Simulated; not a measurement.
# Pt: geometry relaxation (part 1 of 2)

System: Pt (Immm, 2 atoms in the cell).
Method: DFT PBE, scalar-relativistic, plane waves, PAW, no spin polarisation.

The structure derives from an entry of the Crystallography Open Database. It belongs to a series of runs on one base structure; here: film's bulk on the substrate's plane, third vector and atoms relaxed. Figures and captions count atoms from 1; the log counts them from 0 in places.

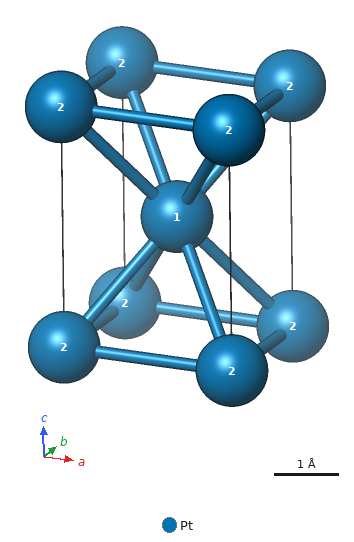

The structure as given in the input (ball-and-stick view of the reduced cell, seen slightly off an axis; atoms are numbered from 1 in the order of the input). Near neighbours in the crystal (not all of them lie inside the picture): Pt has 12 Pt at 2.73 to 2.87 Å.

Input
```yaml
crystal:
  lattice:
    - [4.0626003623, 0.0, 0.0]
    - [0.0, 5.7453845309, 0.0]
    - [-2.0313001812, 1.4363461327, 1.3653867911]
  atoms:
    - { symbol: Pt, position: [0.0, 0.5, 0.0] }
    - { symbol: Pt, position: [0.0, 0.0, 0.0] }
basis:
  ecutwfc: 420
kpoints:
  mp_grid: { grid: [9, 6, 25] }
hamiltonian:
  xc: pbe
scf:
  occupations: { method: gaussian, width: 0.1 }
output:
  forces: true
  stress: true
  eigenvalues: true
relax:
  adjacent_minimum: "off"
  f_tol: 0.01
  max_steps: 50
  cell: { fix: [a, b, gamma], stress_tol: 0.1 }
```

Machine: 4 threads of Intel Xeon @ 2.50GHz (Skylake/Cascade Lake), 189 GiB of memory available, shared host.

Launched with:
```bash
dft run input.yaml --threads 4 --pin off --max-ram 10240MiB --backend cpu --events-out ev --progress --plain --runs-dir out
```

What the program printed
```
Warning: crystal.symmetry: narrowed to the stabiliser of the k-point mesh — unitary ops 8 → 4; excluded 4 operations that carry a point of the 9×6×25 mesh (shift [0, 0, 0]) off the mesh (the run samples exactly the mesh kpoints.mp_grid names, as under crystal.symmetry.detect: false, and its converged state has the mesh's symmetry, not the crystal's; ε∞, the Born charges and the force constants of a linear response (`dielectric:` by the response, `phonons.method: dfpt`) are averaged over those of the crystal's operations that the state keeps within a tolerance, where `mesh_tensors`, `unaveraged_element` or `gamma_mean_max_change_ev_ang2` stands beside them; a row that `dielectric.field_direction` solves alone is averaged likewise, with nothing beside; a Γ-centred mesh of equal divisions is mapped onto itself by every operation and keeps the whole group, as does a half-shifted one under kpoints.further_shifts: images)
basis.fft_grid_basis auto: the FFT boxes are laid along the combinations [[1, 0, 1], [-1, 1, -2], [0, 0, 1]] of the cell's own vectors, 2.838, 3.964 and 2.838 Å long. The dense box has 20×30×20 points. Along the cell's own vectors, as sized, it would have 30×40×20, 2.00 times as many. basis.fft_grid_basis: typed keeps the cell's own vectors: state it where this run's energies or levels are differenced outside the engine with another run's, or held beside a run that keeps those vectors.
Engine: dft, x86_64-unknown-linux-gnu
Pseudopotentials: kind: paw
Pseudopotential: Pt, paw, valence charge 18, recommended cutoff 420 eV (normal), Pt.paw
Functional definition: PBE
  parameter kappa = 0.804
  parameter beta = 0.06672455060314922
  exchange = pbe_x(kappa = kappa, mu = beta*pi^2/3)
  correlation = pbe_c(beta = beta)
Crystal: 2 atoms, lattice volume = 31.870 Å³
Basis set: ecut = 420 eV, 627 PW (Γ), FFT grids on a1+a3, −a1+a2−2a3, a3, exchange–correlation on 40×60×40 points (8 copies of the dense FFT grid, shifted against one another)
Bands: 22, of which v1, the nominal top of the filled ones, is band 18 counted from 1 (17 counted from 0)
Symmetry: 4 space group operations
k-points: 676 of 1350
Non-local potential: Pt, projectors of the file, l = 0: 3, l = 1: 2, l = 2: 2, l = 3: 1
PAW form: soft (Blöchl's): semilocal exchange-correlation on the pseudo side does not see the compensation charge
PAW one-centre angular grid: Pt, 590 points (default); XC on 64 Gauss nodes
Initial density: superposition of atomic densities (neutral atoms: chi_scale 0, normalization atom), corrected by the library's trained network
Initial wavefunctions: pseudopotential atomic-orbital guess
Functional: x = pbe(κ = 0.804, μ = 0.2195149727645171), c = pbe(β = 0.06672455060314922)
SCF iter   1: F=—  HF=-25046.004602 eV  |F-HF|=—  |Δ(HF+E_count)|=         —  Δρ=4.25e-3  dr2=1.06e-3  ethr=1.77e-3  ⟨swp⟩=4.9  Hψ=56760  notcnv=0
preconditioner: auto → Kerker (q_TF=auto, 2.784 Å⁻¹)  [metal: Δε(μ)=0.002 eV  Ē_g=8.842 eV  σ=0.100 eV  W_gap=0.01  n_scr=14 (ndim 8)  ℏωp=29.4 eV  f_vac=0.000  D(μ)=3.67/eV (n_scr^D=46)]
SCF iter   2: F=—  HF=-25046.006798 eV  |F-HF|=—  |Δ(HF+E_count)|=   2.20e-3  Δρ=2.25e-3  dr2=2.95e-4  ethr=2.93e-6  ⟨swp⟩=3.2  Hψ=34165  notcnv=0
SCF iter   3: F=—  HF=-25046.007092 eV  |F-HF|=—  |Δ(HF+E_count)|=   2.94e-4  Δρ=1.89e-4  dr2=4.07e-6  ethr=8.20e-7  ⟨swp⟩=2.1  Hψ=20464  notcnv=0
SCF iter   4: F=—  HF=-25046.007079 eV  |F-HF|=—  |Δ(HF+E_count)|=   1.35e-5  Δρ=4.56e-5  dr2=4.44e-7  ethr=1.13e-8  ⟨swp⟩=2.3  Hψ=22507  notcnv=0
iter 5 did not close the SCF: its close was put off for the readings that it lacked (scf_convergence_deferred on its scf_iter line)
SCF iter   5: F=-25046.007079 eV  HF=-25046.007079 eV  |F-HF|=6.95e-10  |Δ(HF+E_count)|=   5.62e-8  Δρ=1.20e-5  dr2=3.87e-8  ethr=1.23e-9  ⟨swp⟩=1.3  Hψ=17157  notcnv=0
SCF iter   6: F=-25046.007079 eV  HF=-25046.007079 eV  |F-HF|=3.17e-10  |Δ(HF+E_count)|=   1.26e-9  Δρ=2.53e-6  dr2=9.23e-10  ethr=1.07e-10  ⟨swp⟩=2.3  Hψ=45043  notcnv=0
SCF 1 converged in 6 iterations: F = -25046.007079 eV  dr2 = 9.23e-10
  greatest PAW one-centre occupation: 1.000 electrons in one spin orbital (limit 2), on the Pt atom at site 1 (counted from 0), in its partial waves of l = 0
relax step   1: F+E_penalty+E_count = -25046.00707877 eV  Δ(F+E_penalty+E_count) = +0.000e0 eV  max|allowed force component| = 4.102e-29 eV/Å  Δτ_max = 0.0000 Å  P = -3.716 GPa  Ω = 31.870 Å³  fix = [a, b, gamma]  reactions: a -6.505, b -6.735 GPa; gamma -0.032 GPa/rad  (6 SCF iters, dr2 threshold 1.00e-7 eV, accepted)
Crystal: 2 atoms, lattice volume = 32.182 Å³
Basis set: ecut = 420 eV, 639 PW (Γ), FFT grids on a1+a3, −a1+a2−2a3, a3, exchange–correlation on 40×60×40 points (8 copies of the dense FFT grid, shifted against one another)
Initial density: handed on by an earlier stage of this run
Initial wavefunctions: those handed on with the density
iter 1 solved again at ethr=9.33e-7 eV; its pass at ethr=3.10e-3 eV (dr2=3.36e-4 eV) is discarded
SCF iter   1: F=—  HF=-25046.007088 eV  |F-HF|=—  |Δ(HF+E_count)|=         —  Δρ=1.95e-3  dr2=3.79e-4  ethr=9.33e-7  ⟨swp⟩=2.0  Hψ=85246  notcnv=0
preconditioner: auto → Kerker (q_TF=auto, 2.780 Å⁻¹)  [metal: Δε(μ)=0.001 eV  Ē_g=8.755 eV  σ=0.100 eV  W_gap=0.01  n_scr=14 (ndim 8)  ℏωp=29.3 eV  f_vac=0.000  D(μ)=3.92/eV (n_scr^D=52)]
SCF iter   2: F=—  HF=-25046.007020 eV  |F-HF|=—  |Δ(HF+E_count)|=   6.71e-5  Δρ=9.15e-4  dr2=8.51e-5  ethr=9.33e-7  ⟨swp⟩=1.0  Hψ=14872  notcnv=0
SCF iter   3: F=—  HF=-25046.006986 eV  |F-HF|=—  |Δ(HF+E_count)|=   3.47e-5  Δρ=1.29e-4  dr2=2.45e-6  ethr=2.36e-7  ⟨swp⟩=2.0  Hψ=25200  notcnv=0
iter 4 did not close the SCF: its close was put off for the readings that it lacked (scf_convergence_deferred on its scf_iter line)
SCF iter   4: F=-25046.006986 eV  HF=-25046.006986 eV  |F-HF|=1.43e-8  |Δ(HF+E_count)|=   2.22e-7  Δρ=1.68e-5  dr2=4.20e-8  ethr=6.80e-9  ⟨swp⟩=2.6  Hψ=21483  notcnv=0
iter 5 did not close the SCF: its close was put off for the readings that it lacked (scf_convergence_deferred on its scf_iter line)
SCF iter   5: F=-25046.006986 eV  HF=-25046.006986 eV  |F-HF|=1.56e-10  |Δ(HF+E_count)|=   1.66e-8  Δρ=4.54e-6  dr2=5.24e-9  ethr=1.17e-10  ⟨swp⟩=2.2  Hψ=24052  notcnv=0
SCF iter   6: F=-25046.006986 eV  HF=-25046.006986 eV  |F-HF|=1.46e-11  |Δ(HF+E_count)|=  7.28e-10  Δρ=1.05e-6  dr2=2.99e-10  ethr=1.46e-11  ⟨swp⟩=1.2  Hψ=39926  notcnv=0
SCF 2 converged in 6 iterations: F = -25046.006986 eV  dr2 = 2.99e-10
relax step   2: F+E_penalty+E_count = -25046.00698602 eV  Δ(F+E_penalty+E_count) = +9.275e-5 eV  max|allowed force component| = 2.524e-29 eV/Å  Δτ_max = 0.0000 Å  P = -6.089 GPa  Ω = 32.182 Å³  energy of the carried Pulay correction = -1.429e-4 eV  fix = [a, b, gamma]  reactions: a -8.036, b -8.266 GPa; gamma -0.037 GPa/rad  (6 SCF iters, dr2 threshold 2.00e-7 eV, accepted)
Crystal: 2 atoms, lattice volume = 32.031 Å³
Basis set: ecut = 420 eV, 637 PW (Γ), FFT grids on a1+a3, −a1+a2−2a3, a3, exchange–correlation on 40×60×40 points (8 copies of the dense FFT grid, shifted against one another)
iter 1 solved again at ethr=6.32e-7 eV; its pass at ethr=3.10e-3 eV (dr2=2.27e-4 eV) is discarded
SCF iter   1: F=—  HF=-25046.008062 eV  |F-HF|=—  |Δ(HF+E_count)|=         —  Δρ=9.43e-4  dr2=8.86e-5  ethr=6.32e-7  ⟨swp⟩=2.3  Hψ=74359  notcnv=0
preconditioner: auto → Kerker (q_TF=auto, 2.782 Å⁻¹)  [metal: Δε(μ)=0.001 eV  Ē_g=8.795 eV  σ=0.100 eV  W_gap=0.00  n_scr=14 (ndim 8)  ℏωp=29.3 eV  f_vac=0.000  D(μ)=3.79/eV (n_scr^D=48)]
SCF iter   2: F=—  HF=-25046.008029 eV  |F-HF|=—  |Δ(HF+E_count)|=   3.24e-5  Δρ=4.45e-4  dr2=1.99e-5  ethr=2.46e-7  ⟨swp⟩=1.0  Hψ=14872  notcnv=0
SCF iter   3: F=—  HF=-25046.008025 eV  |F-HF|=—  |Δ(HF+E_count)|=   4.07e-6  Δρ=6.05e-5  dr2=5.96e-7  ethr=5.52e-8  ⟨swp⟩=1.5  Hψ=17459  notcnv=0
iter 4 did not close the SCF: its close was put off for the readings that it lacked (scf_convergence_deferred on its scf_iter line)
SCF iter   4: F=-25046.008025 eV  HF=-25046.008025 eV  |F-HF|=2.98e-9  |Δ(HF+E_count)|=   4.28e-8  Δρ=9.79e-6  dr2=1.66e-8  ethr=1.65e-9  ⟨swp⟩=2.4  Hψ=23889  notcnv=0
iter 5 did not close the SCF: its close was put off for the readings that it lacked (scf_convergence_deferred on its scf_iter line)
SCF iter   5: F=-25046.008025 eV  HF=-25046.008025 eV  |F-HF|=4.07e-10  |Δ(HF+E_count)|=   2.35e-9  Δρ=2.83e-6  dr2=1.69e-9  ethr=4.62e-11  ⟨swp⟩=1.5  Hψ=19520  notcnv=0
SCF iter   6: F=-25046.008025 eV  HF=-25046.008025 eV  |F-HF|=1.46e-11  |Δ(HF+E_count)|=  5.09e-10  Δρ=5.85e-7  dr2=8.22e-11  ethr=4.68e-12  ⟨swp⟩=1.0  Hψ=38232  notcnv=0
SCF 3 converged in 6 iterations: F = -25046.008025 eV  dr2 = 8.22e-11
relax step   3: F+E_penalty+E_count = -25046.00802539 eV  Δ(F+E_penalty+E_count) = -1.039e-3 eV  max|allowed force component| = 2.524e-29 eV/Å  Δτ_max = 0.0000 Å  P = -4.970 GPa  Ω = 32.031 Å³  energy of the carried Pulay correction = -7.401e-5 eV  fix = [a, b, gamma]  reactions: a -7.302, b -7.531 GPa; gamma -0.036 GPa/rad  (6 SCF iters, dr2 threshold 2.00e-7 eV, accepted)
Initial wavefunctions: pseudopotential atomic-orbital guess (no wavefunctions were taken with the density)
iter 1 solved again at ethr=5.85e-9 eV; its pass at ethr=3.10e-3 eV (dr2=2.10e-6 eV) is discarded
SCF iter   1: F=—  HF=-25046.008107 eV  |F-HF|=—  |Δ(HF+E_count)|=         —  Δρ=6.95e-5  dr2=4.61e-8  ethr=5.85e-9  ⟨swp⟩=3.5  Hψ=103937  notcnv=0
preconditioner: auto → Kerker (q_TF=auto, 2.782 Å⁻¹)  [metal: Δε(μ)=0.003 eV  Ē_g=8.795 eV  σ=0.100 eV  W_gap=0.02  n_scr=14 (ndim 8)  ℏωp=29.3 eV  f_vac=0.000  D(μ)=3.80/eV (n_scr^D=48)]
SCF iter   2: F=—  HF=-25046.008095 eV  |F-HF|=—  |Δ(HF+E_count)|=   1.24e-5  Δρ=3.53e-5  dr2=1.15e-8  ethr=1.28e-10  ⟨swp⟩=1.9  Hψ=20718  notcnv=0
iter 3 did not close the SCF: its close was put off for the readings that it lacked (scf_convergence_deferred on its scf_iter line)
SCF iter   3: F=-25046.008096 eV  HF=-25046.008096 eV  |F-HF|=4.00e-10  |Δ(HF+E_count)|=   9.29e-7  Δρ=9.63e-7  dr2=4.98e-11  ethr=3.20e-11  ⟨swp⟩=1.3  Hψ=18053  notcnv=0
iter 4 did not close the SCF: its close was put off for the readings that it lacked (scf_convergence_deferred on its scf_iter line)
SCF iter   4: F=-25046.008096 eV  HF=-25046.008096 eV  |F-HF|=1.46e-11  |Δ(HF+E_count)|=  4.26e-10  Δρ=1.15e-7  dr2=2.60e-12  ethr=1.00e-12  ⟨swp⟩=1.0  Hψ=14908  notcnv=0
iter 5 did not close the SCF: its close was put off for the readings that it lacked (scf_convergence_deferred on its scf_iter line)
SCF iter   5: F=-25046.008096 eV  HF=-25046.008096 eV  |F-HF|=1.46e-11  |Δ(HF+E_count)|=  1.09e-11  Δρ=4.30e-8  dr2=4.06e-13  ethr=1.00e-12  ⟨swp⟩=1.0  Hψ=14872  notcnv=0
iter 6 did not close the SCF: its close was put off for the readings that it lacked (scf_convergence_deferred on its scf_iter line)
SCF iter   6: F=-25046.008096 eV  HF=-25046.008096 eV  |F-HF|=0.00e0  |Δ(HF+E_count)|=  3.64e-12  Δρ=1.04e-8  dr2=3.23e-14  ethr=1.00e-12  ⟨swp⟩=1.0  Hψ=14872  notcnv=0
SCF iter   7: F=-25046.008096 eV  HF=-25046.008096 eV  |F-HF|=7.28e-12  |Δ(HF+E_count)|=  1.46e-11  Δρ=2.31e-9  dr2=9.41e-16  ethr=1.00e-12  ⟨swp⟩=1.0  Hψ=32452  notcnv=0
SCF 4 converged in 7 iterations: F = -25046.008096 eV  dr2 = 9.41e-16
relax step   4: F+E_penalty+E_count = -25046.00809571 eV  Δ(F+E_penalty+E_count) = -7.032e-5 eV  max|allowed force component| = 1.262e-29 eV/Å  Δτ_max = 0.0000 Å  P = -4.972 GPa  Ω = 32.031 Å³  fix = [a, b, gamma]  reactions: a -7.304, b -7.532 GPa; gamma -0.036 GPa/rad  stress off target by 9.56e-2 GPa on what of the cell is left free  SCF on the basis re-selected at this cell (its energy is not comparable with the rows above)  (7 SCF iters)
```

Cost: the PBE cell relaxation behind this (2 atoms in its input) took 2.1 min (wall time) on 4 threads of Intel Xeon at 2.5 GHz (Skylake/Cascade Lake). The machine was shared, and the program was a development build.
